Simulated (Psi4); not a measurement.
# C3H8 (propane): TPSS/def2-SVP

What is the vertical ionisation energy of C3H8 (propane) at TPSS/def2-SVP? 

The calculation is run with Psi4 1.11.

1 further run of the same task is left out (set aside as unsound or not needed).

**The experiment to reproduce.**

From NIST CCCBDB, for the gas: dipole moment 0.08 D.

The runs below are set against these values where they give the same quantity.

### 1 The system as given

C3H8: 11 atoms, total charge 0, spin state singlet. SMILES: `CCC`. Geometry: relaxed at PBE0-D4/def2-TZVP.

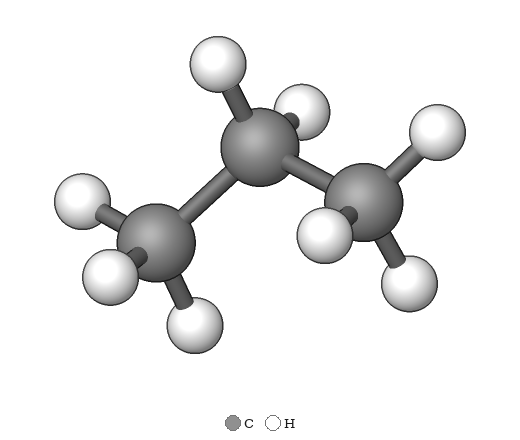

The structure, seen from a chosen angle (carbon grey, hydrogen white).

### 2 A single-point energy at TPSS/def2-SVP

c3h8.json

```json
{
 "schema_name": "qcschema_input",
 "schema_version": 1,
 "molecule": {
  "schema_name": "qcschema_molecule",
  "schema_version": 2,
  "symbols": ["C", "C", "C", "H", "H", "H", "H", "H", "H", "H", "H"],
  "geometry": [-1.573197, 1.36872863, -1.24438465, -0.23432604, 0.34978831, 1.08205718, 1.74667386, -1.62781008, 0.44314078, -2.5329889, -0.1462648, -2.27201772, -0.23111351, 2.24688436, -2.54848465, -2.98897981, 2.78772398, -0.74984333, 0.65573497, 1.91259181, 2.10647771, -1.62705419, -0.46241598, 2.37992108, 2.68908028, -2.339103, 2.1369023, 3.19873941, -0.84810908, -0.80445641, 0.89761991, -3.24220311, -0.52950126],
  "molecular_charge": 0,
  "molecular_multiplicity": 1,
  "fix_symmetry": "c1"
 },
 "driver": "energy",
 "model": {
  "method": "tpss",
  "basis": "def2-SVP"
 },
 "keywords": {
  "puream": true,
  "e_convergence": 1e-09,
  "d_convergence": 1e-08,
  "scf_type": "pk",
  "dft_radial_points": 99,
  "dft_spherical_points": 590,
  "scf_properties": ["MULLIKEN_CHARGES", "MAYER_INDICES", "WIBERG_LOWDIN_INDICES"]
 }
}
```

Run with:

```console
$ psi4 --qcschema c3h8.json -n 1 --memory 1600MB
```

stdout:

```text
[...]
  Running in c1 symmetry.
[...]
  Nuclear repulsion =   82.789000606146487
[...]
  Multiplicity = 1
[...]
  Nalpha       = 13
  Nbeta        = 13
[...]
    Number of basis functions: 82
[...]
   @RKS iter   1:  -118.60599713593680   -1.01057e-01   1.11467e-02 ADIIS/DIIS
[...]
   @RKS iter  10:  -119.07702266270931   -9.80549e-13   5.90318e-09 DIIS
[...]
    Orbital Energies [Eh]
    ---------------------
    Doubly Occupied:
       1A     -9.992578     2A     -9.988048     3A     -9.988034
       4A     -0.716226     5A     -0.619905     6A     -0.528805
       7A     -0.413653     8A     -0.394339     9A     -0.357531
      10A     -0.339940    11A     -0.299531    12A     -0.298327
      13A     -0.289446
[...]
  @RKS Final Energy:  -119.07702266270931
   => Energetics <=
    Nuclear Repulsion Energy =             82.7890006061464874
    One-Electron Energy =                -322.0235227698453855
    Two-Electron Energy =                 139.4555512549941056
    DFT Exchange-Correlation Energy =     -19.2980517540045255
    Empirical Dispersion Energy =           0.0000000000000000
    VV10 Nonlocal Energy =                  0.0000000000000000
    Total Energy =                       -119.0770226627093109
[...]
 Multipole Moments:
 ------------------------------------------------------------------------------------
     Multipole            Electronic (a.u.)      Nuclear  (a.u.)        Total (a.u.)
 ------------------------------------------------------------------------------------
 L = 1.  Multiply by 2.5417464519 to convert [e a0] to [Debye]
 Dipole X            :         -0.0953273            0.0905075           -0.0048198
 Dipole Y            :          0.1420422           -0.1348804            0.0071618
 Dipole Z            :          0.4394863           -0.4174067            0.0220795
 Magnitude           :                                                    0.0237071
[...]
  Mulliken Charges: (a.u.)
   Center  Symbol    Alpha    Beta     Spin     Total
       1     C     3.01145  3.01145  0.00000 -0.02290
       2     C     3.03329  3.03329  0.00000 -0.06657
       3     C     3.01149  3.01149  0.00000 -0.02297
       4     H     0.49317  0.49317  0.00000  0.01366
       5     H     0.49317  0.49317  0.00000  0.01365
       6     H     0.49191  0.49191  0.00000  0.01618
       7     H     0.49364  0.49364  0.00000  0.01272
       8     H     0.49364  0.49364  0.00000  0.01272
       9     H     0.49190  0.49190  0.00000  0.01620
      10     H     0.49317  0.49317  0.00000  0.01366
      11     H     0.49317  0.49317  0.00000  0.01366
[...]
```

The result, in JSON:

```text
{
 "driver": "energy",
 "model": {
  "method": "tpss",
  "basis": "def2-SVP"
 },
 "success": true,
 "return_result": -119.07702266270931,
 "properties": {
  "calcinfo_nbasis": 82,
  "calcinfo_nmo": 82,
  "calcinfo_nalpha": 13,
  "calcinfo_nbeta": 13,
  "calcinfo_natom": 11,
  "nuclear_repulsion_energy": 82.78900060614649,
  "return_energy": -119.07702266270931,
  "scf_one_electron_energy": -322.0235227698454,
  "scf_two_electron_energy": 139.4555512549941,
  "scf_xc_energy": -19.298051754004526,
  "scf_dipole_moment": [-0.004819773478846545, 0.007161798202561576, 0.022079549458564995],
  "scf_total_energy": -119.07702266270931,
  "scf_iterations": 10
 }
}
```

It took 39 s on 1 thread of Intel Xeon Platinum 8559C (Emerald Rapids), shared host; peak memory 0.99 GiB.

### 3 The doublet cation: energy and gradient at UTPSS/def2-SVP

calc.dat

```
memory 1.6 GB

molecule {
  1 2
  C
  C 1 r2
  C 2 r3 1 a3
  H 1 r4 2 a4 3 d4
  H 1 r5 4 a5 2 d5
  H 1 r6 4 a6 5 d6
  H 2 r7 1 a7 6 d7
  H 2 r8 7 a8 3 d8
  H 3 r9 2 a9 8 d9
  H 3 r10 9 a10 2 d10
  H 3 r11 9 a11 10 d11

  r2 = 1.519314
  r3 = 1.519344
  a3 = 112.6986
  r4 = 1.093802
  a4 = 111.05526
  d4 = 59.74967
  r5 = 1.093878
  a5 = 107.40934
  d5 = 121.6069
  r6 = 1.092538
  a6 = 107.72339
  d6 = 115.78992
  r7 = 1.095282
  a7 = 109.48846
  d7 = -57.86568
  r8 = 1.095259
  a8 = 105.98003
  d8 = 117.98955
  r9 = 1.092581
  a9 = 111.69513
  d9 = -57.87864
  r10 = 1.093865
  a10 = 107.72405
  d10 = 122.20698
  r11 = 1.093899
  a11 = 107.7232
  d11 = 115.58275
  symmetry c1
}

set globals {
  basis def2-SVP
  reference uks
  puream true
  e_convergence 1e-09
  d_convergence 1e-08
  scf_type pk
  dft_radial_points 99
  dft_spherical_points 590
  maxiter 200
}

e, wfn = gradient('tpss', return_wfn=True)
oeprop(wfn, 'QUADRUPOLE', 'LOWDIN_CHARGES', 'WIBERG_LOWDIN_INDICES', title='TPSS')
```

Run with:

```console
$ psi4 -n 1 calc.dat calc.out
```

calc.out, shortened:

```text
[...]
  Running in c1 symmetry.
[...]
  Nuclear repulsion =   82.789004575568384
[...]
  Multiplicity = 2
[...]
  Nalpha       = 13
  Nbeta        = 12
[...]
    Number of basis functions: 82
[...]
   @UKS iter   1:  -118.37838355572984    1.26557e-01   8.84799e-03 DIIS/ADIIS
[...]
   @UKS iter  19:  -118.66552644025111   -1.14255e-11   4.69259e-09 DIIS
[...]
   @S^2 Observed:                7.527244239E-01
[...]
  @UKS Final Energy:  -118.66552644025111
   => Energetics <=
    Nuclear Repulsion Energy =             82.7890045755683843
    One-Electron Energy =                -315.3160677732125805
    Two-Electron Energy =                 132.8004339171669415
    DFT Exchange-Correlation Energy =     -18.9388971597738553
    Empirical Dispersion Energy =           0.0000000000000000
    VV10 Nonlocal Energy =                  0.0000000000000000
    Total Energy =                       -118.6655264402511136
[...]
  -Total Gradient:
     Atom            X                  Y                   Z
    ------   -----------------  -----------------  -----------------
       1       -0.000066966021    -0.040283150638    -0.036077816447
       2       -0.000027477383     0.084279925257     0.056079904361
       3        0.000044067763    -0.048816069518    -0.023241058314
       4        0.009661232837     0.016407595122     0.011543335148
       5       -0.009569753670     0.016482720653     0.011381225873
       6        0.000089721159    -0.006046318495     0.002326508671
       7       -0.013170334449    -0.027777655124    -0.018590766500
       8        0.013190103656    -0.027879892150    -0.018456381858
       9       -0.000084585763    -0.000187738235    -0.006444787859
      10       -0.009629259075     0.016963381163     0.010673547154
      11        0.009563253074     0.016856093340     0.010805553605
[...]
```

It took 1.9 min on 1 thread of Intel Xeon Platinum 8559C (Emerald Rapids), shared host; peak memory 0.99 GiB.

### 4 Summary of results

At TPSS/def2-SVP:

| quantity | value |
| --- | --- |
| singlet C3H8: total energy | -119.07702 Eh |
| singlet C3H8: dipole moment | 0.06 D |
| singlet C3H8: HOMO energy | -7.88 eV |
| singlet C3H8: LUMO energy | 1.39 eV |
| singlet C3H8: HOMO–LUMO gap | 9.26 eV |
| doublet cation: total energy | -118.66553 Eh |
| doublet cation: HOMO energy (highest over α and β) | -14.75 eV |
| doublet cation: LUMO energy (lowest over α and β) | -14.51 eV |
| doublet cation: ⟨S²⟩ | 0.753 |
| doublet cation: largest force on an atom | 5.206 eV/Å |
| vertical ionisation energy (to the doublet cation) | 11.197 eV |

The vertical ionisation energy comes to 11.20 eV (258 kcal/mol). −ε(HOMO) before ionisation, 7.88 eV, is 3.32 eV below this ionisation energy. At TPSS/def2-SVP: Experiment gives 0.08 D for the dipole moment (NIST CCCBDB), so the computed value is 0.02 D (25 %) too low.
